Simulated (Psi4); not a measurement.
**HNO (SMILES N=O): a chain of runs**

We compute a geometry optimisation (BLYP-D3(BJ)/6-311G**), then the harmonic vibrations, then a single-point energy (FNO-CCSD(T)/cc-pVTZ) of HNO. 

The calculation is run with Psi4 1.11.

**Experimental background.**

From NIST CCCBDB, for the gas: dipole moment 1.67 D.

The results are compared with them further down.

## (1) The structure to begin with

The species is HNO (3 atoms), meant as a singlet with charge 0. SMILES: `N=O`. All atoms were displaced at random from a relaxed shape. The run starts from this shape.

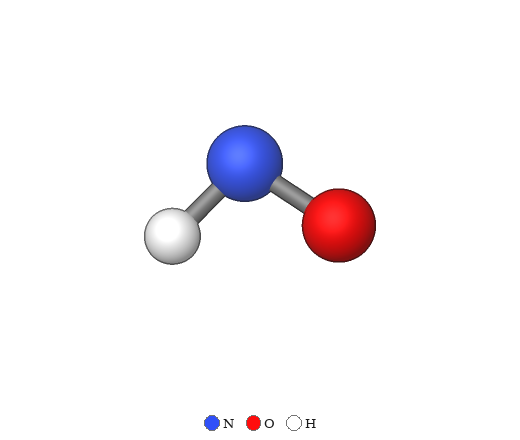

The structure, seen from a chosen angle (nitrogen blue, oxygen red, hydrogen white).

## (2) A structure relaxation at BLYP-D3(BJ)/6-311G(d,p) (density fitting) (run 1)

job.inp reads:

```
memory 1600 mb

molecule {
  N     -0.65725808     0.66408000    -0.15505203
  O      1.45268538     0.60768490     0.76949081
  H     -0.87159082    -1.29494050    -0.69685919
  units au
  symmetry c1
}

set reference rks
set geom_maxiter 60

e_tot, wfn = optimize("blyp-d3bj/6-311G**", return_wfn=True)
```

Started as:

```console
$ psi4 job.inp job.out -n 1
```

job.out:

```text
Psi4 1.11 release

gradient() will perform analytic gradient computation.

   => Loading Basis Set <=

    Name: 6-311G**
    Role: ORBITAL
    Keyword: BASIS

   => BLYP-D3(BJ): Empirical Dispersion <=

        s6 =       1.000000
        s8 =       2.699600
        a1 =       0.429800
        a2 =       4.235900

         ---------------------------------------------------------
                                   SCF
                              RKS Reference
                        1 Threads,   1525 MiB Core
         ---------------------------------------------------------

  ==> Geometry <==

    Molecular point group: c1
    Full point group: Cs

    Geometry (in Bohr), charge = 0, multiplicity = 1:

       Center              X                  Y                   Z               Mass
    ------------   -----------------  -----------------  -----------------  -----------------
         N           -1.174829240255     0.094760945003     0.000000000000    14.003074004430
         O            1.128755539117     0.037155051716    -0.000000000000    15.994914619570
         H           -1.590680554067    -1.906319394785     0.000000000000     1.007825032230

  Running in c1 symmetry.

  Rotational constants: A =     16.32113  B =      1.42053  C =      1.30679 [cm^-1]
  Rotational constants: A = 489295.21335  B =  42586.49849  C =  39176.69925 [MHz]
  Nuclear repulsion =   30.120681099223081

  Charge       = 0
  Multiplicity = 1
  Electrons    = 16
  Nalpha       = 8
  Nbeta        = 8

  ==> Algorithm <==

  SCF Algorithm Type is DF.
  DIIS enabled.
  MOM disabled.
  Fractional occupation disabled.
  Guess Type is SAD.
  Energy threshold   = 1.00e-08
  Density threshold  = 1.00e-08
  Integral threshold = 1.00e-12

  ==> Primary Basis <==

  Basis Set: 6-311G**
    Blend: 6-311G**
    Number of shells: 20
    Number of basis functions: 42
    Number of Cartesian functions: 44
    Spherical Harmonics?: true
    Max angular momentum: 2

  ==> DFT Potential <==

   => LibXC <=

    Version 7.1.2

   => Composite Functional: BLYP-D3BJ2B <=

    BLYP GGA Exchange-Correlation Functional

    Deriv               =              1
    GGA                 =           TRUE
    Meta                =          FALSE

    Exchange Hybrid     =          FALSE
    MP2 Hybrid          =          FALSE

   => Exchange Functionals <=

    1.0000     XC_GGA_X_B88

   => Correlation Functionals <=

    1.0000     XC_GGA_C_LYP

   => LibXC Density Thresholds  <==

    XC_GGA_C_LYP:  1.00E-14
    XC_GGA_X_B88:  1.00E-15

   => Molecular Quadrature <=

    Radial Scheme          =       TREUTLER
    Pruning Scheme         =           NONE
    Nuclear Scheme         =       TREUTLER

    Blocking Scheme        =         OCTREE
    BS radius alpha        =              1
    Pruning alpha          =              1
    Radial Points          =             75
    Spherical Points       =            302
    Total Points           =          65789
    Total Blocks           =            552
    Max Points             =            256
    Max Functions          =             42
    Weights Tolerance      =       1.00E-15

   => Loading Basis Set <=

    Name: (6-311G** AUX)
    Role: JKFIT
    Keyword: DF_BASIS_SCF

  ==> Integral Setup <==

  DFHelper Memory: AOs need 0.003 GiB; user supplied 1.044 GiB.
  SCF_SUBTYPE=INCORE selected. In-core MEM_DF algorithm will be used.
  Using in-core AOs.

  ==> MemDFJK: Density-Fitted J/K Matrices <==

    J tasked:                   Yes
    K tasked:                    No
    wK tasked:                   No
    Memory [MiB]:              1069
    Algorithm:                 Core
    Schwarz Cutoff:           1E-12
    Mask sparsity (%):       0.0000
    Fitting Condition:        1E-10

   => Auxiliary Basis Set <=

  Basis Set: (6-311G** AUX)
    Blend: CC-PVTZ-JKFIT
    Number of shells: 60
    Number of basis functions: 188
    Number of Cartesian functions: 227
    Spherical Harmonics?: true
    Max angular momentum: 4

  Cached 100.0% of DFT collocation blocks in 0.073 [GiB].

  Minimum eigenvalue in the overlap matrix is 1.1214870192E-02.
  Reciprocal condition number of the overlap matrix is 2.6458761818E-03.
    Using symmetric orthogonalization.

  ==> Pre-Iterations <==

  SCF Guess: Superposition of Atomic Densities via on-the-fly atomic UHF (no occupation information).

   -------------------------
    Irrep   Nso     Nmo
   -------------------------
     A         42      42
   -------------------------
    Total      42      42
   -------------------------

  ==> Iterations <==

                           Total Energy        Delta E     RMS |[F,P]|

   @DF-RKS iter SAD:  -130.20496827903898   -1.30205e+02   0.00000e+00
   @DF-RKS iter   1:  -130.41997229540610   -2.15004e-01   1.03620e-02 ADIIS/DIIS
   @DF-RKS iter   2:  -130.34773446670988    7.22378e-02   1.39584e-02 ADIIS/DIIS
   @DF-RKS iter   3:  -130.48600249953199   -1.38268e-01   3.46823e-03 ADIIS/DIIS
   @DF-RKS iter   4:  -130.49119811260493   -5.19561e-03   2.28227e-03 ADIIS/DIIS
   @DF-RKS iter   5:  -130.49461617312176   -3.41806e-03   1.41536e-04 ADIIS/DIIS
   @DF-RKS iter   6:  -130.49463353293140   -1.73598e-05   2.01560e-05 DIIS
   @DF-RKS iter   7:  -130.49463382031837   -2.87387e-07   2.94882e-06 DIIS
   @DF-RKS iter   8:  -130.49463382729763   -6.97926e-09   5.10200e-07 DIIS
   @DF-RKS iter   9:  -130.49463382749968   -2.02050e-10   1.06800e-07 DIIS
   @DF-RKS iter  10:  -130.49463382750881   -9.12337e-12   1.35121e-08 DIIS
   @DF-RKS iter  11:  -130.49463382750903   -2.27374e-13   6.38167e-10 DIIS
  Energy and wave function converged.

  ==> Post-Iterations <==

[... 31 lines left out ...]
    Nuclear Repulsion Energy =             30.1206810992230807
[... 2 lines left out ...]
    DFT Exchange-Correlation Energy =     -15.7592961625690702
[... 2 lines left out ...]
    Total Energy =                       -130.4946338275090341
[... 16 lines left out ...]
 Dipole Z            :          0.0000000            0.0000000            0.0000000
[... 113 lines left out ...]
	Measures of convergence in internal coordinates in au.
[... 81 lines left out ...]
    Weights Tolerance      =       1.00E-15
[... 48 lines left out ...]
   @DF-RKS iter   1:  -130.49284064781548    6.76197e-03   1.78937e-03 ADIIS/DIIS
[... 2 lines left out ...]
   @DF-RKS iter   4:  -130.49492777824528   -1.32166e-04   1.39309e-04 ADIIS/DIIS
[... 2 lines left out ...]
   @DF-RKS iter   7:  -130.49494328551421   -1.76231e-08   2.42086e-07 DIIS
[... 2 lines left out ...]
  Energy and wave function converged.
[... 16 lines left out ...]
    Nuclear Repulsion Energy =             29.7449086255739239
[... 2 lines left out ...]
    DFT Exchange-Correlation Energy =     -15.7451119426872150
[... 2 lines left out ...]
    Total Energy =                       -130.4949432855566442
[... 16 lines left out ...]
 Dipole Z            :          0.0000000            0.0000000            0.0000000
[... 82 lines left out ...]
	Measures of convergence in internal coordinates in au.
[... 70 lines left out ...]
    Weights Tolerance      =       1.00E-15
[... 22 lines left out ...]
   @DF-RKS iter   1:  -130.49739348912647    5.95827e-03   8.98185e-04 ADIIS/DIIS
[... 2 lines left out ...]
   @DF-RKS iter   4:  -130.49793235077206   -3.32011e-05   6.46945e-05 DIIS
[... 2 lines left out ...]
   @DF-RKS iter   7:  -130.49793547637506   -1.30885e-09   6.56314e-08 DIIS
[... 8 lines left out ...]
    Final Occupation by Irrep:
[... 10 lines left out ...]
    One-Electron Energy =                -237.3276483348510624
[... 2 lines left out ...]
    Empirical Dispersion Energy =          -0.0013586143932306
[... 16 lines left out ...]
 Dipole X            :          0.5491043           -0.8650063           -0.3159021
[... 42 lines left out ...]
    Weights Tolerance      =       1.00E-15
[... 46 lines left out ...]
	   Step    Total Energy     Delta E     Max Force     RMS Force      Max Disp      RMS Disp
[... 85 lines left out ...]
                           Total Energy        Delta E     RMS |[F,P]|
[... 3 lines left out ...]
   @DF-RKS iter   2:  -130.49795709342757    8.00811e-06   1.31490e-04 ADIIS/DIIS
[... 2 lines left out ...]
   @DF-RKS iter   5:  -130.49796921958745   -5.43955e-08   5.97200e-07 DIIS
[... 2 lines left out ...]
  Energy and wave function converged.
[... 16 lines left out ...]
    Nuclear Repulsion Energy =             30.0100134799297287
[... 2 lines left out ...]
    DFT Exchange-Correlation Energy =     -15.7547288709766224
[... 2 lines left out ...]
    Total Energy =                       -130.4979692198687076
[... 16 lines left out ...]
 Dipole Z            :          0.0000000            0.0000000            0.0000000
[... 82 lines left out ...]
	Measures of convergence in internal coordinates in au.
[... 70 lines left out ...]
    Weights Tolerance      =       1.00E-15
[... 22 lines left out ...]
   @DF-RKS iter   1:  -130.49797078561585    5.74499e-04   3.33178e-05 DIIS
[... 2 lines left out ...]
   @DF-RKS iter   4:  -130.49797171081366   -4.22241e-07   3.96877e-06 DIIS
[... 2 lines left out ...]
   @DF-RKS iter   7:  -130.49797172216245   -4.54747e-13   2.25309e-09 DIIS
[... 13 lines left out ...]
  @DF-RKS Final Energy:  -130.49797172216245
[... 5 lines left out ...]
    Two-Electron Energy =                  92.6802659143429963
[... 2 lines left out ...]
    VV10 Nonlocal Energy =                  0.0000000000000000
[... 16 lines left out ...]
 Dipole Y            :          0.4180309           -0.9659934           -0.5479625
[... 81 lines left out ...]
	                                 ==> Convergence Check <==
[... 8 lines left out ...]
	  Convergence Criteria     1.00e-06 *    3.00e-04 *             o    1.20e-03 *             o
[... 69 lines left out ...]
   @DF-RKS iter   1:  -130.49797181347324    1.12588e-04   1.36565e-05 DIIS
[... 2 lines left out ...]
   @DF-RKS iter   4:  -130.49797197305296   -5.90169e-08   1.46694e-06 DIIS
[... 2 lines left out ...]
  Energy and wave function converged.
[... 1 line left out ...]
  ==> Post-Iterations <==

   Electrons on quadrature grid:
      Ntotal   =   16.0000001011 ; deviation = 1.011e-07

    Orbital Energies [Eh]
    ---------------------

    Doubly Occupied:

       1A    -18.840325     2A    -14.119409     3A     -1.070234
       4A     -0.646376     5A     -0.465985     6A     -0.414170
       7A     -0.384622     8A     -0.191270

    Virtual:

       9A     -0.148571    10A      0.012303    11A      0.221952
      12A      0.320403    13A      0.504969    14A      0.524159
      15A      0.551455    16A      0.690356    17A      0.743186
[... 7 lines of this table left out ...]
      39A      4.712130    40A      5.514245    41A     34.911504
      42A     49.314727

    Final Occupation by Irrep:
              A
    DOCC [     8 ]
    NA   [     8 ]
    NB   [     8 ]

  @DF-RKS Final Energy:  -130.49797197461851

   => Energetics <=

    Nuclear Repulsion Energy =             30.0307978018664947
    One-Electron Energy =                -237.4561272587141900
    Two-Electron Energy =                  92.6838554049499237
    DFT Exchange-Correlation Energy =     -15.7551390567788232
    Empirical Dispersion Energy =          -0.0013588659419241
    VV10 Nonlocal Energy =                  0.0000000000000000
    Total Energy =                       -130.4979719746185083

Computation Completed

Properties will be evaluated at   0.000000,   0.000000,   0.000000 [a0]

Properties computed using the SCF density matrix

 Multipole Moments:

 ------------------------------------------------------------------------------------
     Multipole            Electronic (a.u.)      Nuclear  (a.u.)        Total (a.u.)
 ------------------------------------------------------------------------------------

 L = 1.  Multiply by 2.5417464519 to convert [e a0] to [Debye]
 Dipole X            :          0.5489022           -0.8602574           -0.3113552
 Dipole Y            :          0.4191302           -0.9663490           -0.5472188
 Dipole Z            :          0.0000000            0.0000000            0.0000000
 Magnitude           :                                                    0.6295955

 ------------------------------------------------------------------------------------

	total time  =          0 seconds =       0.00 minutes

         ------------------------------------------------------------
                                   SCF GRAD
         ------------------------------------------------------------

  ==> Geometry <==

    Molecular point group: c1
    Full point group: Cs

    Geometry (in Bohr), charge = 0, multiplicity = 1:

       Center              X                  Y                   Z               Mass
    ------------   -----------------  -----------------  -----------------  -----------------
         N           -1.166665517620     0.019096635838     0.000000000000    14.003074004430
         O            1.131237251859     0.106049958975    -0.000000000000    15.994914619570
         H           -1.743496757991    -1.948425154455     0.000000000000     1.007825032230

  Nuclear repulsion =   30.030797801866495

   => Molecular Quadrature <=

    Radial Scheme          =       TREUTLER
    Pruning Scheme         =           NONE
    Nuclear Scheme         =       TREUTLER

    Blocking Scheme        =         OCTREE
    BS radius alpha        =              1
    Pruning alpha          =              1
    Radial Points          =             75
    Spherical Points       =            302
    Total Points           =          65827
    Total Blocks           =            547
    Max Points             =            255
    Max Functions          =             42
    Weights Tolerance      =       1.00E-15

  -Total Gradient:
     Atom            X                  Y                   Z
    ------   -----------------  -----------------  -----------------
       1        0.000008680379    -0.000049973946    -0.000000000000
       2       -0.000026895731     0.000016613049     0.000000000000
       3        0.000007036437     0.000039533863    -0.000000000000

	total time  =          0 seconds =       0.00 minutes

    			-----------------------------------------

    			 OPTKING 3.0: for geometry optimizations

    			        with contributions from

    			-----------------------------------------

	                            ===> Fragment 1 <==

	 Z (Atomic Numbers)          Masses                          Geom
	       7.000000            14.003074         -1.16666552  0.01909664  0.00000000
	       8.000000            15.994915          1.13123725  0.10604996 -0.00000000
	       1.000000             1.007825         -1.74349676 -1.94842515  0.00000000

	 - Coordinate -           - BOHR/RAD -       - ANG/DEG -
	 R(1,2)           =         2.299547           1.216868
	 R(1,3)           =         2.050336           1.084991
	 B(2,1,3)         =         1.893804         108.506955

	        --- Internal Coordinate Step in ANG or DEG, aJ/ANG or AJ/DEG ---
	-------------------------------------------------------------------------------
	           Coordinate      Previous         Force          Change          New
	           ----------      --------        ------          ------        ------
	               R(1,2)       1.21687        0.00016        0.00001       1.21687
	               R(1,3)       1.08499        0.00035        0.00008       1.08507
	             B(2,1,3)     108.50695       -0.00000       -0.00295     108.50401
	-------------------------------------------------------------------------------

	                                 ==> Convergence Check <==

	Measures of convergence in internal coordinates in au.

	Criteria marked as inactive (o), active & met (*), and active & unmet ( ).

	----------------------------------------------------------------------------------------------
	   Step    Total Energy     Delta E     Max Force     RMS Force      Max Disp      RMS Disp
	----------------------------------------------------------------------------------------------
	  Convergence Criteria     1.00e-06 *    3.00e-04 *             o    1.20e-03 *             o
	----------------------------------------------------------------------------------------------
	     6    -130.49797197   -2.52e-07 *    4.25e-05 *    2.86e-05 o    1.46e-04 *    8.96e-05 o  ~
	----------------------------------------------------------------------------------------------

Next Geometry in Ang
	Fragment 1 (Ang)

	    N  -0.6173731519   0.0101465217   0.0000000000
	    O   0.5986320873   0.0561158372  -0.0000000000
	    H  -0.9226255174  -1.0310998214   0.0000000000

    Final optimized geometry and variables:
    Molecular point group: c1
    Full point group: Cs

    Geometry (in Bohr), charge = 0, multiplicity = 1:

    N           -1.166665517620     0.019096635838     0.000000000000
    O            1.131237251859     0.106049958975    -0.000000000000
    H           -1.743496757991    -1.948425154455     0.000000000000

    Psi4 run time: 0:00:05.55

[set-up sections that repeat, and orbital energies of the middle runs, are left out above]
```

The script printed:

```text
Optimizer: Optimization complete!
```

It took 6.3 s on 1 thread of AMD EPYC 9R45 (Zen 5), shared host; peak memory 0.3 GiB.

The path in brief:

| step | energy from the first frame kept (eV) | largest force (eV/Å) |
| --- | --- | --- |
| 0 | 0.0000 | 1.4033 |
| 1 | -0.0084 | 1.4689 |
| 2 | -0.0898 | 0.2725 |
| 3 | -0.0908 | 0.0890 |
| 4 | -0.0908 | 0.0245 |
| 5 | -0.0908 | 0.0026 |

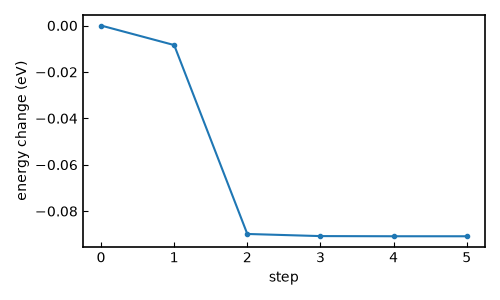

Energy along the run.

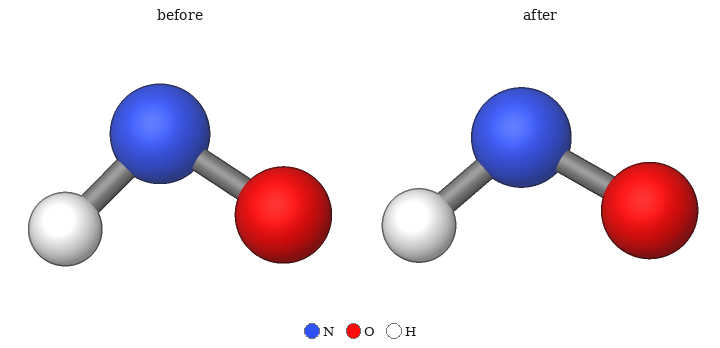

Before and after, at one scale.

After the run. Bond lengths: N1–O2 1.217 Å, N1–H3 1.085 Å. Angles: O2–N1–H3 108.5°.

(Part 1 of 2 ends here.)
